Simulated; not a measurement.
## Band gap of MoS2 (2H monolayer) from density functionals to GW

Wanted: a ladder of band gaps for MoS2 (2H monolayer), cheapest first.

Calculated with an electronic-structure code; density functionals, hybrids and G0W0, plane waves, PAW.

**Experimental background.**

- Gap 2.7 ± 0.01 eV: quasiparticle gap at K, electron density 1.8e12 cm-2; photoluminescence excitation spectroscopy; 80 K; monolayer on SiO2/Si (“Optically discriminating carrier-induced quasiparticle band gap and exciton energy renormalization in monolayer MoS2”, 2017, arxiv:1712.00820).

- Gap 2.4 eV: quasiparticle gap of monolayer from STS; scanning tunnelling spectroscopy; monolayer (CVD-grown on highly oriented pyrolytic graphite, n-type, UHV) on HOPG (“Nanoscale redox mapping at the MoS2-liquid interface”, 2021, pmc:7910562).

- Gap 1.85 eV: direct optical gap from PL peak; photoluminescence, 532 nm; 300 K; monolayer (APCVD monolayer on SiO2/Si) on SiO2/Si (“Fabrication and Characterization of MoS2/h-BN and WS2/h-BN Heterostructures”, 2020, pmc:7765550).

- Gap 2.35 eV: quasiparticle gap from STS; scanning tunneling spectroscopy; monolayer (exfoliated monolayer on few-layer hBN, back gate 50 V) on hBN (“Impact of intrinsic and extrinsic imperfections on the electronic and optical properties of MoS2”, 2019, arxiv:1905.01242).

- Gap 1.83 eV: optical gap from PL peak (neutral exciton X); micro-photoluminescence, 532 nm excitation; monolayer (cracked regions of monolayer annealed at 500 C in vacuum, oxygen adsorbed) on SiO2/Si (“Strong Photoluminescence Enhancement of MoS2 through Defect Engineering and Oxygen Bonding”, 2014, arxiv:1405.4334).

This is a selection; 32 further reports are not listed.

Report form: the programs' logs are mostly left out.

### Step 1. The structure

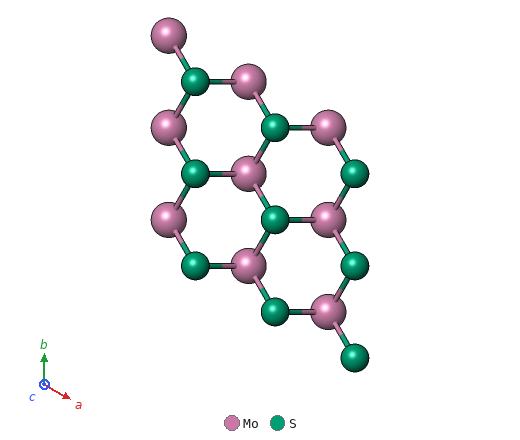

Start, viewed from above; molybdenum pink, sulfur teal. 3×3×1 cells are drawn.

The cell holds 3 atoms: 1 Mo and 2 S. Its edges and angles: a = 3.154 Å, b = 3.154 Å, c = 29.500 Å, α = 90.0°, β = 90.0°, γ = 120.0°. Vacuum lies along c.

The structure was relaxed with PBE-D3(BJ). At the settings of the band run the largest force is still 0.10 eV/Å. The runs that relaxed it are not among those shown. The default PAW set here is soft_2. Its files were made with PBE. The Coulomb interaction is cut off across the vacuum.

### Step 2. PBE on the 9×9×1 mesh

Levels along a band path, at the cheap level, show where the edges lie and whether the meshes to come will hold them.

This step: DFT, PBE, plane waves, PAW.

Input file input.yaml:

```yaml
crystal:
  lattice:
    - [3.1539843535, 0.0, 0.0]
    - [-1.5769921768, 2.7314305733, 0.0]
    - [0.0, 0.0, 29.5]
  atoms:
    - { symbol: Mo, position: [0.3333333333, 0.6666666667, 0.5] }
    - { symbol: S, position: [0.6666666667, 0.3333333333, 0.5531363812] }
    - { symbol: S, position: [0.6666666667, 0.3333333333, 0.4468636188] }
  periodic: [true, true, false]
kpoints:
  mp_grid: { grid: [9, 9, 1] }
  band_path:
    path:
      - [0, 0, 0]
      - [0.5, 0, 0]
      - [0.3333333333333, 0.3333333333333, 0]
      - [0, 0, 0]
    npoints: 6
hamiltonian:
  xc: pbe
scf:
  occupations: { method: fermi_dirac, width: 0.02 }
  n_extra_bands: 5
output:
  eigenvalues: true
  forces: true
  stress: true
  write_density: true
  write_potential: true
  elf: true
  volumetric_format: npy
```

Run with:

```console
dft run input.yaml --threads 3 --pin off --max-ram 64512MiB --backend cuda --events-out ev --progress --plain --runs-dir out --devices 1 --max-vram 24GiB  # rebuilt from the run's record
```

The job ended after 4.9 s (1 × NVIDIA H100 80GB HBM3 (shared by 3 runs) with 3 threads of AMD EPYC 7R13 (Zen 3), shared host; peak memory 1 GiB).

This step gave:

```
filled bands                    : 13
gap                             : 1.777 eV
valence top at                  : K
conduction bottom at            : K
least direct gap                : 1.777 eV
cell height                     : 29.5 Å
thickness between outer atoms   : 3.135 Å
ionisation potential (top face) : 5.920 eV
electron affinity (top face)    : 4.143 eV
```

The gap is direct, at (0.333, 0.333, 0.000).

### Step 3. PBE+SOC on the 9×9×1 mesh

Spin-orbit coupling can split or shift the edges; a non-collinear run measures by how much.

This step: DFT, PBE with spin-orbit coupling, plane waves, PAW.

input.yaml, the sections that differ from step 2:

```yaml
kpoints:
  mp_grid: { grid: [9, 9, 1] }
  band_path:
    path: [[0.0, 0.0, 0.0], [0.5, 0.0, 0.0], [0.3333333333, 0.3333333333, 0.0]]
    npoints: 1
scf:
  occupations: { method: fixed }
  n_extra_bands: 10
magnetization:
  noncollinear: true
  spin_orbit: true
output:
  eigenvalues: true
  forces: true
  stress: true
# crystal, hamiltonian: as in step 2
```

Elapsed: 7.9 s, on 1 × NVIDIA H100 80GB HBM3 (shared by 3 runs) with 3 threads; peak memory 1 GiB.

This step gave:

```yaml
gap: 1.699 eV
valence_top_at: K
conduction_bottom_at: K
least_direct_gap: 1.699 eV
cell_height: 29.5 Å
thickness_between_outer_atoms: 3.135 Å
ionisation_potential_top_face: 5.845 eV
electron_affinity_top_face: 4.146 eV
```

The gap stands −0.08 eV against PBE.

### Step 4. HSE06 on the 9×9×1 mesh

The screened hybrid is the usual rung above semilocal functionals: a quarter of exact exchange, cut off beyond a few ångström.

This step: DFT, HSE06, plane waves, PAW.

Changes to input.yaml since step 3:

```diff
@@ -16,12 +16,11 @@
 hamiltonian:
-  xc: pbe
+  xc: hse06
 scf:
   occupations: { method: fixed }
-  n_extra_bands: 10
-magnetization:
-  noncollinear: true
-  spin_orbit: true
+  n_extra_bands: 5
 output:
   eigenvalues: true
-  forces: true
-  stress: true
+  write_density: true
+  write_potential: true
+  elf: true
+  volumetric_format: npy
```

It took 22 s on 1 × NVIDIA H100 80GB HBM3 (shared by 3 runs) with 3 threads; peak memory 1.6 GiB.

Numbers from this step:

* gap: 2.252 eV
* valence top at: K
* conduction bottom at: K
* least direct gap: 2.252 eV
* ionisation potential (top face): 6.346 eV
* electron affinity (top face): 4.094 eV

The gap stands +0.48 eV against PBE.

### Step 5. G0W0@PBE, 9×9×1 mesh, 412 empty bands, screening to 80 eV

G0W0 replaces the xc potential by the self-energy, built once from these orbitals. Only a window of levels is corrected, while the sums run over the empty bands that the input names.

This step: G0W0 on PBE, plane waves, PAW.

Input file input.yaml:

```yaml
crystal:
  lattice:
    - [3.1539843535, 0.0, 0.0]
    - [-1.5769921768, 2.7314305733, 0.0]
    - [0.0, 0.0, 29.5]
  atoms:
    - { symbol: Mo, position: [0.3333333333, 0.6666666667, 0.5] }
    - { symbol: S, position: [0.6666666667, 0.3333333333, 0.5531363812] }
    - { symbol: S, position: [0.6666666667, 0.3333333333, 0.4468636188] }
  periodic: [true, true, false]
kpoints:
  mp_grid: { grid: [9, 9, 1] }
hamiltonian:
  xc: pbe
scf:
  occupations: { method: fixed }
  convergence: { dr2_threshold: 1.0e-10 }
gw:
  n_empty_bands: 412
  ecut_chi: 80.0
  qp_bands: [v2, c2]
  qp_kpoints: band_edges
  screening: { model: contour_deformation }
```

Elapsed: 31 s, on 1 × NVIDIA H100 80GB HBM3 (shared by 3 runs) with 3 threads; peak memory 2 GiB; 55 s of CPU time.

Numbers from this step:

| Item | Value |
| --- | --- |
| bands summed | 425 |
| plane waves in the screening matrix | 391 |
| G0W0 gap on the mesh | 2.532 eV |
| k of the valence top | 0.3333, 0.3333, 0 |
| k of the conduction bottom | 0.3333, 0.3333, 0 |
| starting gap on the mesh | 1.777 eV |
| least direct G0W0 gap on the computed points | 2.532 eV |

The gap on the mesh goes from 1.78 eV to 2.53 eV, a correction of +0.76 eV. Between the two edge states, bare exchange in place of the xc potential would open the gap by 4.77 eV, and correlation takes back 4.01 eV.

### Step 6. The ladder

Times are wall times on 1 × NVIDIA H100 80GB HBM3 (shared by 3 runs) with 3 threads of AMD EPYC 7R13 (Zen 3), shared host, good to a factor of about two. G0W0 rows are gaps on the mesh, lowered by the amount that the mesh misses the start's edges, a rough step that assumes the same correction there, and left as they are where G0W0 moved an edge. Each GW time includes its own self-consistent start, and the row with a band path holds that path's cost.

```tsv
level	mesh	empty bands, cutoff	gap (eV)	least direct gap (eV)	time
PBE	9×9×1	-	1.78	1.78	4.9 s
PBE+SOC	9×9×1	-	1.70	1.70	7.9 s
HSE06	9×9×1	-	2.25	2.25	22 s
G0W0@PBE	9×9×1	412, 80 eV	2.53	-	31 s
```

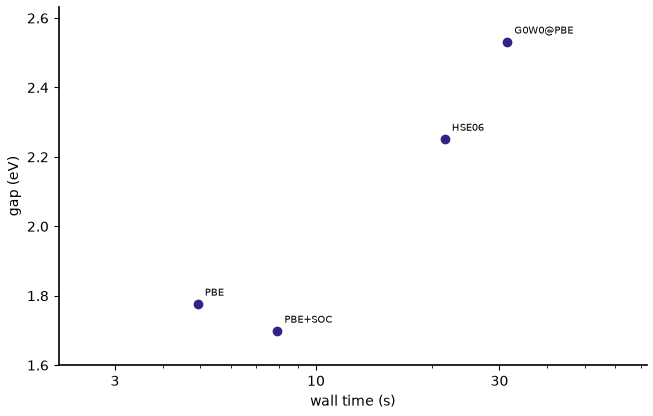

Gap against wall time for each level.

### Step 7. Summary of results

| Quantity | Value |
| --- | --- |
| PBE | 1.78 eV |
| PBE+SOC | 1.70 eV |
| HSE06 | 2.25 eV |
| G0W0@PBE | 2.53 eV (425 bands) |
| how G0W0 is read | gap on the mesh, lowered by the amount that the mesh misses the start's edges, a rough step that assumes the same correction there |
| known limits | not at the basis limit; coarse mesh for a sheet; no spin-orbit coupling |

What this shows: No functional comes within 0.25 eV of G0W0@PBE. Of the functionals, HSE06 lies nearest G0W0@PBE (−0.28 eV). Spin-orbit coupling changes the PBE gap by −0.08 eV; only rows marked SOC hold it. Against experiment, by G0W0@PBE: the gap of 2.53 eV lies −0.17 eV from the measured 2.7 ± 0.01 eV (electronic, 80 K, on SiO2/Si, 2017); the gap of 2.53 eV lies +0.13 eV from the measured 2.4 eV (electronic, on HOPG, 2021); the direct gap of 2.53 eV lies +0.68 eV from the measured 1.85 eV (exciton, 300 K, on SiO2/Si, 2020); the gap of 2.53 eV lies +0.18 eV from the measured 2.35 eV (electronic, on hBN, 2019); the direct gap of 2.53 eV lies +0.70 eV from the measured 1.83 eV (exciton, on SiO2/Si, 2014). An exciton line or allowed optical edge lies below the quasiparticle gap by the binding energy; a forbidden edge can push the onset above it. The computed sheet is free-standing; a substrate or cover screens it further and lowers both gap and binding, while the exciton line moves little. The calculation has static nuclei and no excitons; a measured gap holds zero-point and thermal motion, which mostly lowers it. Bands and cutoff are finite, so the gap is not at the basis limit. The miss can reach some tenths of an eV and take either sign; the mesh is an error of its own. The mesh in the plane is coarse for a sheet; gap and any exciton binding can still move on denser ones.

[Paths, hosts, dates, memory and timing lines, banners, echoed tables and standing remarks are left out of the program output.]

[Logs are printed without paths, hosts, clocks, repeated set-up lines and the standing remarks that a program may print on its own settings, such as how far it seeks lower states.]

[Runs of the session that timed out or met a known fault of the program may be left out.]

[Cells called generated may have been cut or substituted from an entry of the Crystallography Open Database or the Materials Project.]

[Hosts, paths, dates, database ids (printed as entryN), source tags and the programs' standing remarks are cut or masked in the printed files.]
